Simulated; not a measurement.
# Cu₂O: electron bands

Cuprite (Cu₂O) (space group Pn3̄m, No. 224); a = 4.260 Å. The plot shows bands computed with LDA (a plane-wave cutoff of 420 eV and 6 × 6 × 6 k-points). Dots are the computed points. Zero is the top of the valence band.

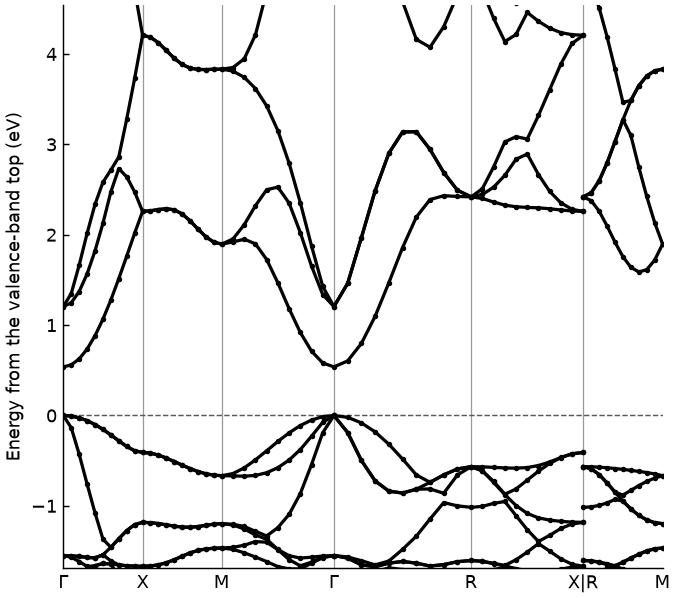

Both band edges lie at Γ on this path. The smallest gap on the path, 0.54 eV, is a vertical one to within 0.01 eV. Gaps from LDA tend to fall short of measured ones, often by a third or more.

| point | highest filled (eV) | lowest empty (eV) | difference (eV) |
| --- | --- | --- | --- |
| Γ | 0.00 | 0.54 | 0.54 |
| X | −0.41 | 2.26 | 2.67 |
| M | −0.67 | 1.90 | 2.56 |
| R | −0.57 | 2.42 | 2.99 |

Measured cost: 8.9 s on 1 × NVIDIA H100 80GB HBM3 (shared by up to 6 runs) with 3 threads of AMD EPYC 7R13 (Zen 3), shared host (SCF and bands, LDA, Cu2O, 6 atoms, k-mesh 6×6×6, cutoff 420 eV).
